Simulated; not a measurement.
## Na2MoO4 (Fd-3m): V_Na, q = +1

How does the lattice of Na2MoO4 (Fd-3m) respond to V_Na at charge +1, and which states lie at the filling edge? The model is a cell of 56 host atoms with 1 Na taken out.

Main program and level: unnamed code; plane-wave PAW DFT, PBEsol; relaxation and single points of a defect supercell at fixed charge in a uniform background.

## Step 1: The starting structure

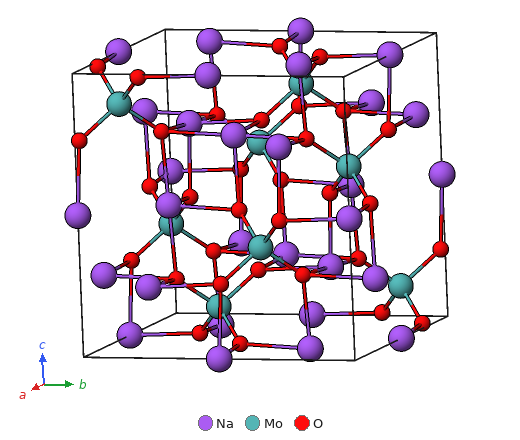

The starting structure, seen slightly off an axis (sodium purple, molybdenum teal, oxygen red). Some periodic images of atoms are drawn too.

The cell holds 55 atoms: 15 Na, 8 Mo and 32 O. Its edges and angles: a = 9.086 Å, b = 9.086 Å, c = 9.086 Å, α = 90.0°, β = 90.0°, γ = 90.0°. It derives from Na2MoO4 (space group Fd-3m). Nearest the centre at fractional (0.375, 0.625, 0.875): O24 at 2.39 Å, O33 at 2.39 Å, O43 at 2.39 Å, O53 at 2.39 Å, O49 at 2.39 Å, O29 at 2.39 Å, Na7 at 3.21 Å, Na4 at 3.21 Å. The cell carries charge +1.

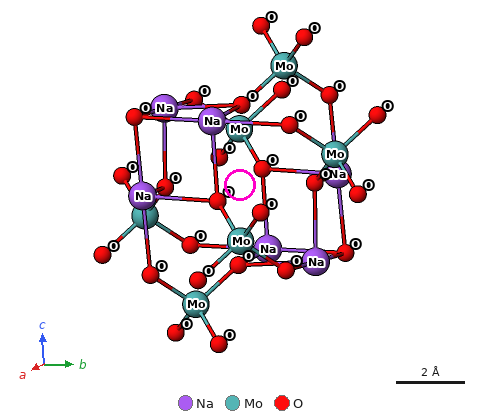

The atoms within 5 Å of the centre. A ring marks the centre wherever it is empty.

Known beforehand: the electronic dielectric constant, 2.94, and the static one, 6.43, from a response run on this crystal (DFPT, PBEsol) at that run's own cell.

The cell's shortest repeat is 9.1 Å.

## Step 2: Geometry, PBEsol

Random displacements of about 0.05 Å break the site symmetry at the start, so that the relaxation can reach a distorted minimum if there is one. Forces are taken at one point at (¼, ¼, ¼). The cell holds 1 electron fewer than the neutral one, with a uniform background that keeps it neutral on the whole.

A first try with fixed occupations did not converge (100 cycles in all, 50 s). This run has a Fermi–Dirac width of 0.01 eV.

File qp1.relax_smeared/input.yaml:

```yaml
crystal:
  lattice:
    - [9.08573038, 0.0, 0.0]
    - [0.0, 9.08573038, 0.0]
    - [0.0, 0.0, 9.08573038]
  atoms:
    - { symbol: Na, position: [0.125, 0.125, 0.125] }
    - { symbol: Na, position: [0.125, 0.625, 0.625] }
    - { symbol: Na, position: [0.625, 0.125, 0.625] }
    - { symbol: Na, position: [0.625, 0.625, 0.125] }
    - { symbol: Na, position: [0.125, 0.375, 0.375] }
    - { symbol: Na, position: [0.125, 0.875, 0.875] }
    - { symbol: Na, position: [0.625, 0.375, 0.875] }
    - { symbol: Na, position: [0.625, 0.875, 0.375] }
    - { symbol: Na, position: [0.375, 0.375, 0.125] }
    - { symbol: Na, position: [0.375, 0.875, 0.625] }
    - { symbol: Na, position: [0.875, 0.375, 0.625] }
    - { symbol: Na, position: [0.875, 0.875, 0.125] }
    - { symbol: Na, position: [0.375, 0.125, 0.375] }
    - { symbol: Na, position: [0.375, 0.625, 0.875] }
    - { symbol: Na, position: [0.875, 0.125, 0.875] }
    - { symbol: Na, position: [0.875, 0.625, 0.375] }
    - { symbol: Mo, position: [0.0, 0.0, 0.5] }
    - { symbol: Mo, position: [0.0, 0.5, 0.0] }
    - { symbol: Mo, position: [0.5, 0.0, 0.0] }
    - { symbol: Mo, position: [0.5, 0.5, 0.5] }
    - { symbol: Mo, position: [0.25, 0.25, 0.75] }
    - { symbol: Mo, position: [0.25, 0.75, 0.25] }
    - { symbol: Mo, position: [0.75, 0.25, 0.25] }
    - { symbol: Mo, position: [0.75, 0.75, 0.75] }
    - { symbol: O, position: [0.36275759, 0.36275759, 0.86275759] }
    - { symbol: O, position: [0.36275759, 0.86275759, 0.36275759] }
    - { symbol: O, position: [0.86275759, 0.36275759, 0.36275759] }
    - { symbol: O, position: [0.86275759, 0.86275759, 0.86275759] }
    - { symbol: O, position: [0.38724241, 0.11275759, 0.11275759] }
    - { symbol: O, position: [0.38724241, 0.61275759, 0.61275759] }
    - { symbol: O, position: [0.88724241, 0.11275759, 0.61275759] }
    - { symbol: O, position: [0.88724241, 0.61275759, 0.11275759] }
    - { symbol: O, position: [0.11275759, 0.11275759, 0.38724241] }
    - { symbol: O, position: [0.11275759, 0.61275759, 0.88724241] }
    - { symbol: O, position: [0.61275759, 0.11275759, 0.88724241] }
    - { symbol: O, position: [0.61275759, 0.61275759, 0.38724241] }
    - { symbol: O, position: [0.11275759, 0.38724241, 0.11275759] }
    - { symbol: O, position: [0.11275759, 0.88724241, 0.61275759] }
    - { symbol: O, position: [0.61275759, 0.38724241, 0.61275759] }
    - { symbol: O, position: [0.61275759, 0.88724241, 0.11275759] }
    - { symbol: O, position: [0.13724241, 0.13724241, 0.86275759] }
    - { symbol: O, position: [0.13724241, 0.63724241, 0.36275759] }
    - { symbol: O, position: [0.63724241, 0.13724241, 0.36275759] }
    - { symbol: O, position: [0.63724241, 0.63724241, 0.86275759] }
    - { symbol: O, position: [0.13724241, 0.36275759, 0.63724241] }
    - { symbol: O, position: [0.13724241, 0.86275759, 0.13724241] }
    - { symbol: O, position: [0.63724241, 0.36275759, 0.13724241] }
    - { symbol: O, position: [0.63724241, 0.86275759, 0.63724241] }
    - { symbol: O, position: [0.38724241, 0.38724241, 0.38724241] }
    - { symbol: O, position: [0.38724241, 0.88724241, 0.88724241] }
    - { symbol: O, position: [0.88724241, 0.38724241, 0.88724241] }
    - { symbol: O, position: [0.88724241, 0.88724241, 0.38724241] }
    - { symbol: O, position: [0.36275759, 0.13724241, 0.63724241] }
    - { symbol: O, position: [0.36275759, 0.63724241, 0.13724241] }
    - { symbol: O, position: [0.86275759, 0.13724241, 0.13724241] }
    - { symbol: O, position: [0.86275759, 0.63724241, 0.63724241] }
  supercell: [1, 1, 1]
  defects: [{ vacancy: 13 }]
total_charge: 1
basis:
  ecutwfc: 420
  xc_grid: 2
hamiltonian:
  xc: pbesol
kpoints:
  mp_grid: { grid: [1, 1, 1], shift: [0.25, 0.25, 0.25] }
scf:
  occupations: { method: fermi_dirac, width: 0.01 }
  max_iter: 100
output:
  forces: true
  charged_corrections: { epsilon: 2.94, static_epsilon: 6.43 }
relax:
  f_tol: 0.02
  max_steps: 80
  random_displacement: { amplitude: 0.05, seed: 5386 }
checkpoint:
  write: "../qp1.relax_smeared.run"
  compress: false
  write_wavefunctions: true
  write_every: 100000
```

Started as:

```bash
$ dft run input.yaml --threads 4 --pin off --max-ram 7536MiB --backend cpu --events-out ev --progress --plain --runs-dir out
```

Numbers of over 12 decimals in the logs are rounded to 6 here.

Output:

```text
[... repeated set-up lines and file paths are left out, and long positions are rounded to six places ...]
Engine: dft, aarch64-unknown-linux-gnu
Pseudopotentials: kind: paw
Pseudopotential: Na, paw, valence charge 9, recommended cutoff 420 eV (normal), Na.paw
Pseudopotential: Mo, paw, valence charge 14, recommended cutoff 420 eV (normal), Mo.paw
Pseudopotential: O, paw, valence charge 6, recommended cutoff 420 eV (normal), O.paw
Functional definition: PBEsol
  exchange = pbesol_x
  correlation = pbesol_c
Crystal: 55 atoms, lattice volume = 750.032 Å³
Basis set: ecut = 420 eV, 14771 PW (Γ), exchange–correlation on 128×128×128 points (8 copies of the dense FFT grid, shifted against one another)
Bands: 274, of which v1, the nominal top of the filled ones, is band 219 counted from 1 (218 counted from 0)
Symmetry: 1 space group operations
k-points: 1
Non-local potential: Na, projectors of the file, l = 0: 3, l = 1: 2, l = 2: 1
Non-local potential: Mo, projectors of the file, l = 0: 3, l = 1: 2, l = 2: 2, l = 3: 1
Non-local potential: O, projectors of the file, l = 0: 2, l = 1: 2, l = 2: 1
PAW form: soft (Blöchl's): semilocal exchange-correlation on the pseudo side does not see the compensation charge
PAW frozen core: Na, regenerated for the run's functional, and the local potential with it (the file was generated under x = pbe(κ = 0.804, μ = 0.219515), c = pbe(β = 0.066725))
PAW frozen core: Mo, regenerated for the run's functional, and the local potential with it (the file was generated under x = pbe(κ = 0.804, μ = 0.219515), c = pbe(β = 0.066725))
PAW frozen core: O, regenerated for the run's functional, and the local potential with it (the file was generated under x = pbe(κ = 0.804, μ = 0.219515), c = pbe(β = 0.066725))
PAW one-centre angular grid: Na, 110 points (default); XC on 64 Gauss nodes
PAW one-centre angular grid: Mo, 590 points (default); XC on 64 Gauss nodes
PAW one-centre angular grid: O, 110 points (default); XC on 64 Gauss nodes
Initial density: superposition of atomic densities (neutral atoms scaled as one to the charged cell's electrons: chi_scale 0, normalization atom), corrected by the library's trained network
Initial wavefunctions: pseudopotential atomic-orbital guess
Functional: x = pbesol(κ = 0.804, μ = 0.123457), c = pbesol(β = 0.046)
SCF iter   1: F=—  HF=-79297.996328 eV  |F-HF|=—  |Δ(HF+E_count)|=         —  Δρ=2.98e-2  dr2=1.00e1  ethr=1.77e-3  ⟨swp⟩=6.0  Hψ=960  notcnv=0  defer=34
preconditioner: auto → Resta (q_TF=auto, 2.494 Å⁻¹)  ε∞=3.6  [insulator: Δε(μ)=0.151 eV  Ē_g=15.473 eV  σ=0.010 eV  W_gap=1.00  n_scr=202 (ndim 8)  ℏωp=25.1 eV  f_vac=0.066  D(μ)=0.21/eV (n_scr^D=0)  ε∞_Penn≈3.6]
SCF iter   2: F=—  HF=-79299.308813 eV  |F-HF|=—  |Δ(HF+E_count)|=    1.31e0  Δρ=4.07e-2  dr2=1.57e1  ethr=1.77e-3  ⟨swp⟩=3.0  Hψ=451  notcnv=0  defer=49
SCF iter   3: F=—  HF=-79297.654367 eV  |F-HF|=—  |Δ(HF+E_count)|=    1.65e0  Δρ=2.18e-2  dr2=5.33e0  ethr=1.77e-3  ⟨swp⟩=2.0  Hψ=358  notcnv=0  defer=49
SCF iter   4: F=—  HF=-79297.242647 eV  |F-HF|=—  |Δ(HF+E_count)|=   4.12e-1  Δρ=1.66e-2  dr2=3.31e0  ethr=1.22e-3  ⟨swp⟩=2.0  Hψ=322  notcnv=0  defer=48
SCF iter   5: F=—  HF=-79297.172488 eV  |F-HF|=—  |Δ(HF+E_count)|=   7.02e-2  Δρ=1.45e-2  dr2=2.77e0  ethr=7.56e-4  ⟨swp⟩=1.0  Hψ=226  notcnv=0  defer=48
SCF iter   6: F=—  HF=-79297.191968 eV  |F-HF|=—  |Δ(HF+E_count)|=   1.95e-2  Δρ=2.01e-2  dr2=4.07e0  ethr=6.33e-4  ⟨swp⟩=2.0  Hψ=326  notcnv=0  defer=48
SCF iter   7: F=—  HF=-79297.090489 eV  |F-HF|=—  |Δ(HF+E_count)|=   1.01e-1  Δρ=1.42e-2  dr2=2.18e0  ethr=6.33e-4  ⟨swp⟩=2.0  Hψ=228  notcnv=0  defer=48
SCF iter   8: F=—  HF=-79297.026463 eV  |F-HF|=—  |Δ(HF+E_count)|=   6.40e-2  Δρ=1.20e-2  dr2=1.65e0  ethr=4.97e-4  ⟨swp⟩=3.0  Hψ=562  notcnv=0  defer=38
SCF iter   9: F=—  HF=-79296.997094 eV  |F-HF|=—  |Δ(HF+E_count)|=   2.94e-2  Δρ=7.08e-3  dr2=4.46e-1  ethr=3.77e-4  ⟨swp⟩=2.0  Hψ=238  notcnv=0  defer=38
SCF iter  10: F=—  HF=-79296.991069 eV  |F-HF|=—  |Δ(HF+E_count)|=   6.03e-3  Δρ=5.81e-3  dr2=3.25e-1  ethr=1.02e-4  ⟨swp⟩=1.0  Hψ=236  notcnv=0  defer=38
SCF iter  11: F=—  HF=-79296.996348 eV  |F-HF|=—  |Δ(HF+E_count)|=   5.28e-3  Δρ=8.76e-3  dr2=9.71e-1  ethr=7.41e-5  ⟨swp⟩=2.0  Hψ=237  notcnv=0  defer=38  recentre
SCF iter  12: F=—  HF=-79296.981658 eV  |F-HF|=—  |Δ(HF+E_count)|=   1.47e-2  Δρ=3.93e-3  dr2=1.60e-1  ethr=7.41e-5  ⟨swp⟩=2.0  Hψ=241  notcnv=0  defer=38
SCF iter  13: F=—  HF=-79296.974569 eV  |F-HF|=—  |Δ(HF+E_count)|=   7.09e-3  Δρ=2.65e-3  dr2=6.97e-2  ethr=3.65e-5  ⟨swp⟩=2.0  Hψ=238  notcnv=0  defer=38
SCF iter  14: F=—  HF=-79296.973829 eV  |F-HF|=—  |Δ(HF+E_count)|=   7.40e-4  Δρ=2.09e-3  dr2=4.24e-2  ethr=1.59e-5  ⟨swp⟩=2.0  Hψ=336  notcnv=0  defer=38
SCF iter  15: F=—  HF=-79296.972963 eV  |F-HF|=—  |Δ(HF+E_count)|=   8.66e-4  Δρ=1.41e-3  dr2=2.14e-2  ethr=9.67e-6  ⟨swp⟩=2.0  Hψ=237  notcnv=0  defer=38
SCF iter  16: F=—  HF=-79296.972541 eV  |F-HF|=—  |Δ(HF+E_count)|=   4.23e-4  Δρ=7.86e-4  dr2=7.33e-3  ethr=4.89e-6  ⟨swp⟩=1.0  Hψ=236  notcnv=0  defer=38
SCF iter  17: F=—  HF=-79296.980192 eV  |F-HF|=—  |Δ(HF+E_count)|=   7.65e-3  Δρ=6.23e-4  dr2=4.56e-3  ethr=1.67e-6  ⟨swp⟩=1.0  Hψ=274  notcnv=0  defer=38
SCF iter  18: F=—  HF=-79296.979973 eV  |F-HF|=—  |Δ(HF+E_count)|=   2.18e-4  Δρ=4.40e-4  dr2=2.21e-3  ethr=1.04e-6  ⟨swp⟩=2.0  Hψ=266  notcnv=0  defer=38
SCF iter  19: F=—  HF=-79296.979845 eV  |F-HF|=—  |Δ(HF+E_count)|=   1.28e-4  Δρ=2.98e-4  dr2=9.48e-4  ethr=5.05e-7  ⟨swp⟩=1.0  Hψ=236  notcnv=0  defer=38
SCF iter  20: F=—  HF=-79296.979814 eV  |F-HF|=—  |Δ(HF+E_count)|=   3.19e-5  Δρ=2.02e-4  dr2=5.11e-4  ethr=2.16e-7  ⟨swp⟩=2.0  Hψ=237  notcnv=0  defer=38
SCF iter  21: F=—  HF=-79296.979803 eV  |F-HF|=—  |Δ(HF+E_count)|=   1.03e-5  Δρ=1.65e-4  dr2=2.93e-4  ethr=1.17e-7  ⟨swp⟩=2.0  Hψ=267  notcnv=0  defer=38
SCF iter  22: F=—  HF=-79296.979779 eV  |F-HF|=—  |Δ(HF+E_count)|=   2.40e-5  Δρ=9.55e-5  dr2=1.14e-4  ethr=6.69e-8  ⟨swp⟩=2.0  Hψ=241  notcnv=0  defer=38
SCF iter  23: F=—  HF=-79296.979776 eV  |F-HF|=—  |Δ(HF+E_count)|=   2.92e-6  Δρ=5.01e-5  dr2=2.81e-5  ethr=2.60e-8  ⟨swp⟩=1.0  Hψ=236  notcnv=0  defer=38
SCF iter  24: F=—  HF=-79296.979776 eV  |F-HF|=—  |Δ(HF+E_count)|=   3.29e-8  Δρ=3.95e-5  dr2=1.83e-5  ethr=6.42e-9  ⟨swp⟩=2.0  Hψ=268  notcnv=0  defer=38
SCF iter  25: F=—  HF=-79296.979776 eV  |F-HF|=—  |Δ(HF+E_count)|=   3.76e-7  Δρ=3.12e-5  dr2=1.31e-5  ethr=4.17e-9  ⟨swp⟩=1.0  Hψ=236  notcnv=0  defer=38
SCF iter  26: F=-79296.979770 eV  HF=-79296.979775 eV  |F-HF|=5.36e-6  |Δ(HF+E_count)|=   3.56e-7  Δρ=2.18e-5  dr2=5.84e-6  ethr=2.28e-9  ⟨swp⟩=3.0  Hψ=671  notcnv=0
SCF 1 converged in 26 iterations: F = -79296.979770 eV  dr2 = 5.84e-6
  greatest PAW one-centre occupation: 0.999 electrons in one spin orbital (limit 2), on the Na atom at site 7 (counted from 0), in its partial waves of l = 0
relax step   1: F+E_penalty+E_count = -79296.97977011 eV  Δ(F+E_penalty+E_count) = +0.000e0 eV  max|allowed force component| = 4.723e0 eV/Å  Δτ_max = 0.0000 Å  (26 SCF iters, dr2 threshold 1.00e-5 eV, accepted)
[... the SCF cycles and remarks between the steps are left out from here to the last step ...]
relax step   2: F+E_penalty+E_count = -79298.22913308 eV  Δ(F+E_penalty+E_count) = -1.249e0 eV  max|allowed force component| = 1.307e0 eV/Å  Δτ_max = 0.1148 Å  (16 SCF iters, dr2 threshold 1.00e-4 eV, accepted)
relax step   3: F+E_penalty+E_count = -79298.41871359 eV  Δ(F+E_penalty+E_count) = -1.896e-1 eV  max|allowed force component| = 1.766e-1 eV/Å  Δτ_max = 0.1167 Å  (14 SCF iters, dr2 threshold 1.00e-4 eV, accepted)
relax step   4: F+E_penalty+E_count = -79298.43422416 eV  Δ(F+E_penalty+E_count) = -1.551e-2 eV  max|allowed force component| = 7.324e-2 eV/Å  Δτ_max = 0.0379 Å  (16 SCF iters, dr2 threshold 1.95e-6 eV, accepted)
SCF iter   1: F=—  HF=-79298.430918 eV  |F-HF|=—  |Δ(HF+E_count)|=         —  Δρ=1.32e-3  dr2=1.76e-2  ethr=1.52e-5  ⟨swp⟩=5.0  Hψ=639  notcnv=0  defer=38
SCF iter   2: F=—  HF=-79298.429999 eV  |F-HF|=—  |Δ(HF+E_count)|=   9.19e-4  Δρ=6.59e-4  dr2=4.96e-3  ethr=4.02e-6  ⟨swp⟩=1.0  Hψ=316  notcnv=0  defer=38
SCF iter   3: F=—  HF=-79298.430063 eV  |F-HF|=—  |Δ(HF+E_count)|=   6.36e-5  Δρ=6.90e-4  dr2=5.05e-3  ethr=1.13e-6  ⟨swp⟩=1.0  Hψ=236  notcnv=0  defer=38
SCF iter   4: F=—  HF=-79298.429931 eV  |F-HF|=—  |Δ(HF+E_count)|=   1.32e-4  Δρ=3.87e-4  dr2=1.97e-3  ethr=1.13e-6  ⟨swp⟩=2.0  Hψ=266  notcnv=0  defer=38
SCF iter   5: F=—  HF=-79298.429891 eV  |F-HF|=—  |Δ(HF+E_count)|=   4.06e-5  Δρ=1.86e-4  dr2=4.31e-4  ethr=4.49e-7  ⟨swp⟩=2.0  Hψ=264  notcnv=0  defer=38
SCF iter   6: F=—  HF=-79298.429848 eV  |F-HF|=—  |Δ(HF+E_count)|=   4.30e-5  Δρ=1.09e-4  dr2=1.37e-4  ethr=9.85e-8  ⟨swp⟩=2.0  Hψ=268  notcnv=0  defer=38
SCF iter   7: F=—  HF=-79298.429847 eV  |F-HF|=—  |Δ(HF+E_count)|=   9.90e-7  Δρ=7.96e-5  dr2=7.88e-5  ethr=3.14e-8  ⟨swp⟩=1.0  Hψ=236  notcnv=0  defer=38
SCF iter   8: F=—  HF=-79298.435344 eV  |F-HF|=—  |Δ(HF+E_count)|=   5.50e-3  Δρ=6.02e-5  dr2=3.96e-5  ethr=1.80e-8  ⟨swp⟩=2.0  Hψ=448  notcnv=0  defer=38
SCF iter   9: F=—  HF=-79298.435343 eV  |F-HF|=—  |Δ(HF+E_count)|=   4.22e-7  Δρ=3.64e-5  dr2=1.56e-5  ethr=9.04e-9  ⟨swp⟩=1.0  Hψ=236  notcnv=0  defer=38
SCF iter  10: F=—  HF=-79298.435342 eV  |F-HF|=—  |Δ(HF+E_count)|=   8.74e-7  Δρ=2.56e-5  dr2=8.56e-6  ethr=3.57e-9  ⟨swp⟩=1.0  Hψ=236  notcnv=0  defer=38
SCF iter  11: F=—  HF=-79298.435342 eV  |F-HF|=—  |Δ(HF+E_count)|=   8.12e-8  Δρ=1.77e-5  dr2=5.20e-6  ethr=1.96e-9  ⟨swp⟩=1.0  Hψ=236  notcnv=0  defer=38
SCF iter  12: F=—  HF=-79298.435342 eV  |F-HF|=—  |Δ(HF+E_count)|=   1.60e-7  Δρ=1.53e-5  dr2=3.26e-6  ethr=1.19e-9  ⟨swp⟩=2.0  Hψ=268  notcnv=0  defer=38
SCF iter  13: F=—  HF=-79298.435342 eV  |F-HF|=—  |Δ(HF+E_count)|=   2.37e-7  Δρ=9.12e-6  dr2=1.29e-6  ethr=7.45e-10  ⟨swp⟩=1.0  Hψ=236  notcnv=0  defer=38
SCF iter  14: F=—  HF=-79298.435342 eV  |F-HF|=—  |Δ(HF+E_count)|=   5.86e-9  Δρ=5.02e-6  dr2=2.77e-7  ethr=2.94e-10  ⟨swp⟩=2.0  Hψ=262  notcnv=0  defer=38
SCF iter  15: F=—  HF=-79298.435342 eV  |F-HF|=—  |Δ(HF+E_count)|=   1.52e-8  Δρ=3.52e-6  dr2=1.33e-7  ethr=6.32e-11  ⟨swp⟩=2.0  Hψ=268  notcnv=0  defer=38
SCF iter  16: F=-79298.435342 eV  HF=-79298.435342 eV  |F-HF|=6.44e-8  |Δ(HF+E_count)|=   3.01e-9  Δρ=2.49e-6  dr2=7.21e-8  ethr=2.28e-11  ⟨swp⟩=3.0  Hψ=536  notcnv=0
SCF 5 converged in 16 iterations: F = -79298.435342 eV  dr2 = 7.21e-8
relax step   5: F+E_penalty+E_count = -79298.43534201 eV  Δ(F+E_penalty+E_count) = -1.118e-3 eV  max|allowed force component| = 1.182e-2 eV/Å  Δτ_max = 0.0084 Å  (16 SCF iters, accepted)
NSCF: frozen V_eff on 1 k-points
the band table was solved once a step of the walk had ended and its energy, with any forces and stress, was formed, with the checks that follow a solve (957 applications of the Hamiltonian). They found nothing against the state; [...]
SCF converged after 16 iterations
Free energy (F): -79298.435342 eV
Harris-Foulkes:  -79298.435342 eV  (|F-HF|=6.44e-8)
Internal energy: -79298.395663 eV  (E = F + TS)
E sigma→0 (E₀):  -79298.415502 eV
Entropy (-TS):   -0.039679 eV (-0.721 meV/atom)
Fermi energy:    3.809842 eV
--- Per-component energies (eV) ---
  E_band       = -5487.402565
  E_kinetic    = 10879.873290
  E_local      = -41712.647338  (includes V_loc(G=0)·N_el)
  E_nonlocal   = 4426.433286
  E_hartree    = 14656.240898
  E_xc         = -4339.098555
  E_vxc        = -5525.778739  (∫ρ·V_xc dr)
  E_paw        = -33811.137591  (= ΣΔE_a)
  E_vpaw       = -2867.842217  (= ΣTr[D̂ρ^β])
  E_aug_tail   = 0.079701  (compensation charges beyond the density's cutoff)
  E_ewald      = -29401.763368
  E_core_change = 3.624014  (= ΣΔE_core)
  E_smearing   = -0.039679  (= −TS)
  E_closure    = 0.000000  (closes the sum)
  E_deformation_potential = 13.655830  (in the stress; not in F)
  Σ components = -79298.435342   (vs F -79298.435342, Δ=0.00e0)
--- Forces (eV/Å), atoms counted from 1 ---
  atom   1  Na    -0.00255436    -0.00103710     0.00108242
  atom   2  Na     0.00014740    -0.00020092    -0.00004412
  [... 1 atom left out ...]
  atom   4  Na    -0.00113660    -0.00710746     0.00382805
  [... 4 atoms left out ...]
  atom   9  Na     0.00265170     0.00010036    -0.00190134
  atom  10  Na    -0.00343391    -0.00086639    -0.00388162
  [... 13 atoms left out ...]
  atom  24  O     -0.00203009    -0.00508707    -0.00170969
  [... 4 atoms left out ...]
  atom  29  O      0.00728291    -0.00856747    -0.00694165
  [... 3 atoms left out ...]
  atom  33  O     -0.00464894    -0.00597845     0.00319016
  [... 9 atoms left out ...]
  atom  43  O      0.00212675     0.00275868     0.00125698
  [... 5 atoms left out ...]
  atom  49  O     -0.00505054    -0.00264694    -0.00255663
  [... 3 atoms left out ...]
  atom  53  O      0.00326444    -0.00727076    -0.00504387
  [... 2 atoms left out ...]
  max |Σ_I F_I| component: 1.26e-4 eV/Å
--- Charged-cell corrections in eV (Makov–Payne, q = +1.000 e, ε = 6.430) ---
  F (periodic)     = -79298.435342  (uncorrected; the corrections below are reported, never added to it)
  E_corr1          = +0.349668  (monopole, q²α_M/2εL)
  F Makov-Payne    = -79298.085674  (F + E_corr1; no measured alignment; for a localised charge, not one spread in a band: unchecked)
  no potential alignment in this run, which stands beside a crystal: run the host's input off dft write-host-input, and read the two finished runs by dft place-levels (neither reads a slab, a wire or a sheet, whose cell leaves a vacuum)
--- Band table (eV) ---
  k-point 0: bands = ["-56.3345", "-56.3339", "-56.2949", "-56.2944", [... 266 left out ...] "13.3815", "13.9519", "14.1062", "14.1518"]
--- Relaxed structure (5 steps of the walk, 5 accepted, 0 SCFs on fresh bases) ---
  F+E_penalty+E_count = -79298.43534201 eV   max|allowed force component| = 1.182e-2 eV/Å
  atoms:
    - { symbol: Na, position: [0.126300, 0.125286, 0.124253] }
    - { symbol: Na, position: [0.136668, 0.619421, 0.636134] }
    [... 1 atom left out ...]
    - { symbol: Na, position: [0.614244, 0.631435, 0.113367] }
    [... 4 atoms left out ...]
    - { symbol: Na, position: [0.369691, 0.385655, 0.114753] }
    - { symbol: Na, position: [0.381309, 0.865066, 0.635594] }
    [... 13 atoms left out ...]
    - { symbol: O, position: [0.360960, 0.349169, 0.860565] }
    [... 4 atoms left out ...]
    - { symbol: O, position: [0.391104, 0.611451, 0.599760] }
    [... 3 atoms left out ...]
    - { symbol: O, position: [0.100421, 0.611356, 0.890615] }
    [... 9 atoms left out ...]
    - { symbol: O, position: [0.650282, 0.638956, 0.858957] }
    [... 5 atoms left out ...]
    - { symbol: O, position: [0.390017, 0.901296, 0.889586] }
    [... 3 atoms left out ...]
    - { symbol: O, position: [0.359891, 0.639439, 0.150148] }
    [... 2 atoms left out ...]
```

The job ended after 76 s (4 threads of Arm Neoverse V1, shared host; peak memory 1.4 GiB).

[end of part 1 of 2]

[Logs are printed without paths, hosts, clocks, repeated set-up lines and the standing remarks that a program may print on its own settings, such as how far it seeks lower states.]

[Hosts, paths, dates, database ids (printed as entryN), source tags and the programs' standing remarks are cut or masked in the printed files.]

[A defect's name tells the site on which it was built; relaxed atoms can leave that site.]

[For some hosts the program warned that the k-mesh of the response run may be too coarse for force constants and the static dielectric constant; such warnings are not shown here.]
